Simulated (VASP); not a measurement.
**Gap of Bi2Se3 (Paraguanajuatite), level by level**

Wanted: bands and gap of Bi2Se3 (Paraguanajuatite) from one functional after another. The levels: LDA, PBEsol, PBE, r2SCAN, TB-mBJ, TPSS, AM05, HSE06, r2SCAN0 and HSEsol. LASPH is on for some levels and off for others; the table marks which. The start is a cell from a database of measured crystal structures.

Program: VASP 6.6.1. Level of theory: LDA; plane waves and PAW (Bi_d, Se), in the first sound run; inputs show where later runs differ. Results are calculated unless marked as measured.

### 1. Set-up

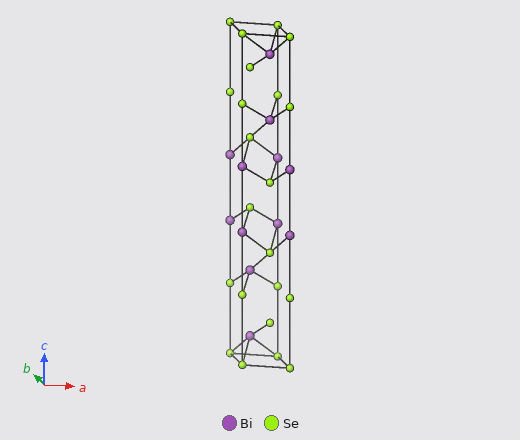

Start, viewed slightly off an axis; bismuth purple, selenium green. This picture shows the conventional cell, with its axes. Bonds to atoms that aren't drawn are left out. Some periodic images of atoms are drawn too.

Structure file:

```xyz
5
Lattice="2.0715 1.1960 9.5453 -2.0715 1.1960 9.5453 0.0000 -2.3920 9.5453" Properties=species:S:1:pos:R:3 pbc="T T T"
Bi    0.0000    0.0000   11.4773
Bi    0.0000    0.0000   17.1587
Se    0.0000    0.0000    0.0000
Se    0.0000    0.0000    6.0622
Se    0.0000    0.0000   22.5738
```

### 2. Bands with LDA

The mesh alone shows little of the dispersion and can miss band extrema, so KPOINTS_OPT adds a path through the symmetry points after the self-consistent cycle. LDA, the lowest rung, knows the local density alone.

Contents of INCAR:

```
SYSTEM = Bi2Se3
PREC = Accurate
ENCUT = 400
EDIFF = 1E-06
NELM = 100
ISMEAR = 0
SIGMA = 0.02
LREAL = .FALSE.
ALGO = Normal
GGA = CA
NBANDS = 39
LORBIT = 11
LWAVE = .FALSE.
LCHARG = .FALSE.
KPAR = 8
```

Contents of POSCAR:

```
Bi2Se3
1.0
    2.0715000000      1.1959810826      9.5453333333
   -2.0715000000      1.1959810826      9.5453333333
    0.0000000000     -2.3919621653      9.5453333333
Bi Se
2 3
Direct
    0.4008000000      0.4008000000      0.4008000000
    0.5992000000      0.5992000000      0.5992000000
    0.0000000000      0.0000000000      0.0000000000
    0.2117000000      0.2117000000      0.2117000000
    0.7883000000      0.7883000000      0.7883000000
```

Contents of KPOINTS:

```
Automatic mesh
0
Gamma
4 4 4
0 0 0
```

Contents of KPOINTS_OPT:

```
Line mode
16
Line-mode
Reciprocal
  0.00000000   0.00000000   0.00000000 GAMMA
  0.50000000   0.00000000   0.00000000 L

  0.50000000   0.00000000   0.00000000 L
  0.50000000   0.17713253  -0.17713253 B1

  0.82286747   0.50000000   0.17713253 B
  0.50000000   0.50000000   0.50000000 Z

  0.50000000   0.50000000   0.50000000 Z
  0.00000000   0.00000000   0.00000000 GAMMA

  0.00000000   0.00000000   0.00000000 GAMMA
  0.33856627   0.00000000  -0.33856627 X

  0.66143373   0.33856627   0.00000000 Q
  0.50000000   0.50000000   0.00000000 F

  0.50000000   0.50000000   0.00000000 F
  0.66143373   0.66143373   0.17713253 P1

  0.66143373   0.66143373   0.17713253 P1
  0.50000000   0.50000000   0.50000000 Z

  0.50000000   0.00000000   0.00000000 L
  0.82286747   0.33856627   0.33856627 P
```

The projector-augmented-wave data sets are Bi_d and Se (PBE family, release 64).

Started as:

```sh
mpirun -np 8 vasp_std
```

The log of the run:

```text
[banner, memory and clock lines left out]
running    8 mpi-ranks, on    1 nodes
 distrk:  each k-point on    1 cores,    8 groups
 distr:  one band on    1 cores,    1 groups

 POSCAR found type information on POSCAR BiSe
 POSCAR found :  2 types and       5 ions
|                                                                             |
|           W    W    AA    RRRRR   N    N  II  N    N   GGGG   !!!           |
|           W    W   A  A   R    R  NN   N  II  NN   N  G    G  !!!           |
|           W    W  A    A  R    R  N N  N  II  N N  N  G       !!!           |
|           W WW W  AAAAAA  RRRRR   N  N N  II  N  N N  G  GGG   !            |
|           WW  WW  A    A  R   R   N   NN  II  N   NN  G    G                |
|           W    W  A    A  R    R  N    N  II  N    N   GGGG   !!!           |
|                                                                             |
|     For optimal performance we recommend to set                             |
|       NCORE = 2 up to number-of-cores-per-socket                            |
|     NCORE specifies how many cores store one orbital (NPAR=cpu/NCORE).      |
|     This setting can greatly improve the performance of VASP for DFT.       |
|     The default, NCORE=1 might be grossly inefficient on modern             |
|     multi-core architectures or massively parallel machines. Do your        |
|     Unfortunately you need to use the default for GW and RPA                |
|     calculations (for HF NCORE is supported but not extensively tested      |
|     yet).                                                                   |
|                                                                             |

|                                                                             |
|               ----> ADVICE to this user running VASP <----                  |
|                                                                             |
|     You enforced a specific xc type in the INCAR file but a different       |
|     [... a line on the potential file left out ...]
|     I HOPE YOU KNOW WHAT YOU ARE DOING!                                     |
|                                                                             |

 LDA part: xc-table for (Slater(with rela. corr.)+CA(PZ))
 , standard interpolation
 POSCAR, INCAR and KPOINTS ok, starting setup
 FFT: planning ... GRIDC
 FFT: planning ... GRID_SOFT
 FFT: planning ... GRID
 WAVECAR not read
 entering main loop
       N       E                     dE             d eps       ncg     rms          rms(c)
DAV:   1     0.425553031117E+03    0.42555E+03   -0.19061E+04  1014   0.105E+03
DAV:   2     0.257132118147E+02   -0.39984E+03   -0.37589E+03  1069   0.314E+02
DAV:   3    -0.223166892667E+02   -0.48030E+02   -0.46506E+02  1206   0.121E+02
DAV:   4    -0.243052275738E+02   -0.19885E+01   -0.19752E+01  1212   0.272E+01
DAV:   5    -0.243794605725E+02   -0.74233E-01   -0.74224E-01  1402   0.507E+00    0.493E+00
DAV:   6    -0.235326580190E+02    0.84680E+00   -0.88060E-01  1470   0.706E+00    0.302E+00
DAV:   7    -0.235236241475E+02    0.90339E-02   -0.29522E-01  1267   0.205E+00    0.159E+00
DAV:   8    -0.235207826602E+02    0.28415E-02   -0.35450E-02  1245   0.738E-01    0.517E-01
DAV:   9    -0.235200134666E+02    0.76919E-03   -0.27445E-03  1242   0.283E-01    0.883E-02
DAV:  10    -0.235199994964E+02    0.13970E-04   -0.32608E-04  1206   0.976E-02    0.398E-02
DAV:  11    -0.235200047089E+02   -0.52124E-05   -0.54705E-05  1240   0.345E-02    0.186E-02
DAV:  12    -0.235200077157E+02   -0.30069E-05   -0.17725E-05  1174   0.210E-02    0.532E-03
DAV:  13    -0.235200075395E+02    0.17627E-06   -0.10439E-06   825   0.585E-03
   1 F= -.23520008E+02 E0= -.23520007E+02  d E =-.396282E-06
 Start KPOINTS_OPT (optional k-point list driver)
k-point batch [1-13\144]
       N       E                     dE             ncg
DAV:   1     0.806471346879E+03   -0.51070E+04     1014
DAV:   2    -0.440927302648E+04   -0.52157E+04     1036
DAV:   3    -0.506017240546E+04   -0.65090E+03     1247
DAV:   4    -0.508757824528E+04   -0.27406E+02     1212
DAV:   5    -0.508852451820E+04   -0.94627E+00     1384
DAV:   6    -0.508854074798E+04   -0.16230E-01     1372
DAV:   7    -0.508854108695E+04   -0.33897E-03     1407
DAV:   8    -0.508854109265E+04   -0.57049E-05     1324
DAV:   9    -0.508854109276E+04   -0.11246E-06      697
[...]
k-point batch [144-144\144]
       N       E                     dE             ncg
DAV:   1     0.151383971373E+05   -0.12568E+04       78
DAV:   2     0.147469445593E+05   -0.39145E+03       78
DAV:   3     0.147011532062E+05   -0.45791E+02      100
DAV:   4     0.146993350593E+05   -0.18181E+01      100
DAV:   5     0.146992941006E+05   -0.40959E-01      116
DAV:   6     0.146992933402E+05   -0.76039E-03      108
DAV:   7     0.146992933262E+05   -0.14010E-04      116
DAV:   8     0.146992933258E+05   -0.37868E-06      100
```

Wall time 2.1 min (8 MPI ranks of Intel Xeon 6975P-C (Granite Rapids), shared host); peak memory 3.4 GiB; 17 min of CPU time.

The logs omit lines about the potential files and the build; timing stands in the text.

From OUTCAR (step 2):

```text
ion  position               nearest neighbor table
   1  0.401  0.401  0.401-   5 2.85   5 2.85   5 2.85   3 3.07   3 3.07   3 3.07
   2  0.599  0.599  0.599-   4 2.85   4 2.85   4 2.85   3 3.07   3 3.07   3 3.07
   3  0.000  0.000  0.000-   2 3.07   2 3.07   1 3.07   1 3.07   2 3.07   1 3.07
   4  0.212  0.212  0.212-   2 2.85   2 2.85   2 2.85
   5  0.788  0.788  0.788-   1 2.85   1 2.85   1 2.85

  LATTYP: Found a trigonal (rhomboedric) cell.
 ALAT       =     9.8404710987
 COS(alpha) =     0.9113725833

 Subroutine GETGRP returns: Found 12 space group operations
 (whereof 12 operations were pure point group operations)

The static configuration has the point symmetry D_3d.

 Found     13 irreducible k-points:

   k-points           NKPTS =     13   k-points in BZ     NKDIM =     13   number of bands    NBANDS=     39

   dimension x,y,z NGX =    64 NGY =   64 NGZ =   64
   dimension x,y,z NGXF=   128 NGYF=  128 NGZF=  128

   ENCUT  =  400.0 eV  29.40 Ry    5.42 a.u.  16.05 16.05 16.05*2*pi/ulx,y,z

   NELECT =      48.0000    total number of electrons

 k-points in reciprocal lattice and weights: Automatic mesh
   0.00000000  0.00000000  0.00000000       0.016
   0.25000000  0.00000000 -0.00000000       0.094
   0.50000000  0.00000000 -0.00000000       0.047
   0.25000000  0.25000000 -0.00000000       0.094
   0.50000000  0.25000000 -0.00000000       0.188
  -0.25000000  0.25000000  0.00000000       0.094
   0.50000000  0.50000000 -0.00000000       0.047
   0.25000000  0.25000000  0.25000000       0.031
   0.50000000  0.25000000  0.25000000       0.094
  -0.25000000  0.25000000  0.25000000       0.094
   0.50000000  0.50000000  0.25000000       0.094
  -0.25000000  0.50000000  0.25000000       0.094
   0.50000000  0.50000000  0.50000000       0.016

 average (electrostatic) potential at core
       1-106.2524       2-106.2524       3 -52.8984       4 -53.0924       5 -53.0924

 E-fermi :   4.7291

 k-point     1 :       0.0000    0.0000    0.0000
  band No.  band energies     occupation
    ...
     20       2.8101      2.00000
     21       2.8101      2.00000
     22       3.4967      2.00000
     23       3.4967      2.00000
     24       4.6770      1.99977
     25       4.7812      0.00023
     26       6.0034      0.00000
     27       6.0034      0.00000
     28       6.7224      0.00000
     29       7.3305      0.00000
    ...

 k-point     2 :       0.2500    0.0000   -0.0000
  band No.  band energies     occupation
    ...
     20       2.2970      2.00000
     21       2.7994      2.00000
     22       3.4554      2.00000
     23       3.5312      2.00000
     24       4.1495      2.00000
     25       5.7922      0.00000
     26       6.5440      0.00000
     27       6.8031      0.00000
     28       7.3742      0.00000
     29       7.7865      0.00000
    ...

 k-point     3 :       0.5000    0.0000   -0.0000
  band No.  band energies     occupation
    ...
     20       1.6361      2.00000
     21       1.6427      2.00000
     22       2.5135      2.00000
     23       3.4692      2.00000
     24       4.1223      2.00000
     25       5.4154      0.00000
     26       6.5375      0.00000
     27       7.5483      0.00000
     28       7.7789      0.00000
     29       8.7036      0.00000
    ...

  Total       -1.4240062     -1.4240062     -1.6880262      0.0000000      0.0000000      0.0000000
  in kB      -16.0794383    -16.0794383    -19.0606702      0.0000000      0.0000000      0.0000000
  external PRESSURE =     -17.0731822 kB  Pullay stress =       0.0000000 kB

  energy-cutoff  :      400.00
  volume of cell :      141.89
      direct lattice vectors                 reciprocal lattice vectors
     2.071500000  1.195981083  9.545333333     0.241370987  0.139355604  0.034921078
    -2.071500000  1.195981083  9.545333333    -0.241370987  0.139355604  0.034921078
     0.000000000 -2.391962165  9.545333333     0.000000000 -0.278711209  0.034921078

 POSITION                                       TOTAL-FORCE (eV/Angst)
 -----------------------------------------------------------------------------------
      0.00000     -0.00000     11.47731         0.000000      0.000000     -0.173863
      0.00000     -0.00000     17.15869         0.000000     -0.000000      0.173863
      0.00000      0.00000      0.00000         0.000000      0.000000      0.000000
      0.00000     -0.00000      6.06224         0.000000      0.000000     -0.027166
      0.00000     -0.00000     22.57376         0.000000     -0.000000      0.027166
 -----------------------------------------------------------------------------------
    total drift:                               -0.000000     -0.000000      0.000000

  FREE ENERGIE OF THE ION-ELECTRON SYSTEM (eV)
  ---------------------------------------------------
  free  energy   TOTEN  =       -23.5200075395 eV

  energy  without entropy=      -23.5200071432  energy(sigma->0) =      -23.52000734

 total charge
# of ion       s       p       d       tot
------------------------------------------
    1        1.610   1.087   9.966  12.664
    2        1.610   1.087   9.966  12.664
    3        1.479   2.301   0.021   3.801
    4        1.498   2.245   0.023   3.766
    5        1.498   2.245   0.023   3.766
--------------------------------------------------
tot          7.695   8.965  20.000  36.660

[... 3 further parts left out ...]
```

Spin-orbit coupling is off here; with elements this heavy it splits and shifts levels by tenths of an eV or more. The PAW data sets were made with PBE, though LDA sets exist; this is a small mismatch.

This step gave:

| Item | Value |
| --- | --- |
| SCF cycles | 13 |
| electrons | 48 |
| bands | 39 |
| irreducible k-points | 13 |
| symmetry operations | 12 |
| free energy (TOTEN) | -23.52 eV |
| Fermi energy | 4.729 eV |
| pressure | -1.707 GPa |
| metallic | no |
| least gap on mesh and path | 0.1042 eV |
| least direct gap on mesh and path | 0.1042 eV |
| valence top at k | 0, 0, 0 |
| conduction bottom at k | 0, 0, 0 |
| least direct gap at k | 0, 0, 0 |

Electronic bands along the path, in eV, zero at the valence-band top; v1 is the highest filled band, c1 the lowest empty one:

| point | v4 | v3 | v2 | v1 | c1 | c2 | c3 | c4 |
| --- | --- | --- | --- | --- | --- | --- | --- | --- |
| Γ | -1.87 | -1.18 | -1.18 | 0.00 | 0.10 | 1.33 | 1.33 | 2.05 |
| L | -3.03 | -2.16 | -1.21 | -0.55 | 0.74 | 1.86 | 2.87 | 3.10 |
| B1 | -2.67 | -1.89 | -1.06 | -0.70 | 1.58 | 2.16 | 2.80 | 3.72 |
| jump to B | -2.67 | -1.89 | -1.06 | -0.70 | 1.58 | 2.16 | 2.80 | 3.72 |
| Z | -1.59 | -1.35 | -1.35 | -0.48 | 0.56 | 1.64 | 1.64 | 1.98 |
| Γ | -1.87 | -1.18 | -1.18 | 0.00 | 0.10 | 1.33 | 1.33 | 2.05 |
| X | -3.02 | -1.74 | -1.23 | -0.68 | 1.58 | 2.44 | 2.54 | 3.97 |
| jump to Q | -3.02 | -1.74 | -1.23 | -0.68 | 1.58 | 2.44 | 2.54 | 3.97 |
| F | -1.92 | -1.90 | -1.62 | -1.00 | 1.25 | 1.88 | 2.55 | 2.91 |
| P1 | -2.43 | -1.49 | -1.40 | -1.15 | 1.23 | 1.96 | 2.30 | 2.89 |
| Z | -1.59 | -1.35 | -1.35 | -0.48 | 0.56 | 1.64 | 1.64 | 1.98 |
| jump to L | -3.03 | -2.16 | -1.21 | -0.55 | 0.74 | 1.86 | 2.87 | 3.10 |
| P | -2.43 | -1.49 | -1.40 | -1.15 | 1.23 | 1.96 | 2.30 | 2.89 |

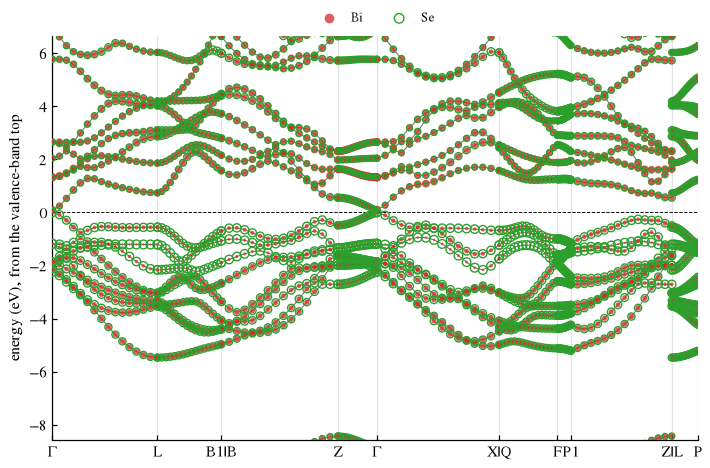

Electronic bands along the path; dots are coloured as in the legend, and their area grows with the weight.

Force by atom:

| atom | x (eV/Å) | y (eV/Å) | z (eV/Å) | size |
| --- | --- | --- | --- | --- |
| Bi1 | 0.000 | 0.000 | -0.174 | 0.174 |
| Bi2 | 0.000 | 0.000 | 0.174 | 0.174 |
| Se3 | 0.000 | 0.000 | 0.000 | 0.000 |
| Se4 | 0.000 | 0.000 | -0.027 | 0.027 |
| Se5 | 0.000 | 0.000 | 0.027 | 0.027 |

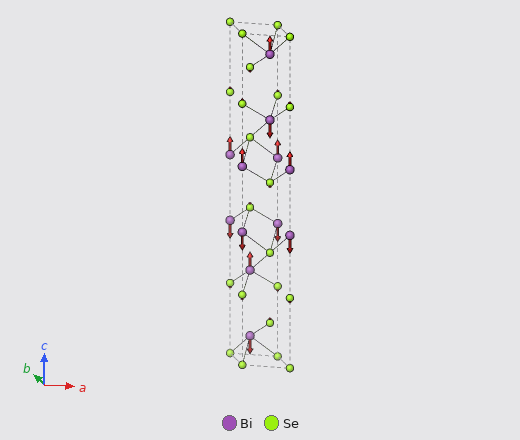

Force as arrows, the longest 0.174 eV/Å. Bonds to atoms that aren't drawn are left out. Some periodic images of atoms are drawn too.

The gap is 0.10 eV, direct at Γ.

(Part 1 of 5 ends here.)

[Lines on the potential files, build, host, timing and source positions are cut from VASP's logs without a mark.]

[Logs are printed without paths, hosts, clocks, repeated set-up lines and the standing remarks that a program may print on its own settings, such as how far it seeks lower states.]

[Hosts, paths, dates, database ids (printed as entryN), source tags and the programs' standing remarks are cut or masked in the printed files.]

[A measured line is paired with the nearest computed mode of its activity, which favours agreement.]

[In band tables of VASP the shares of atoms and orbitals are scaled to a sum of 1 inside the atoms' spheres.]
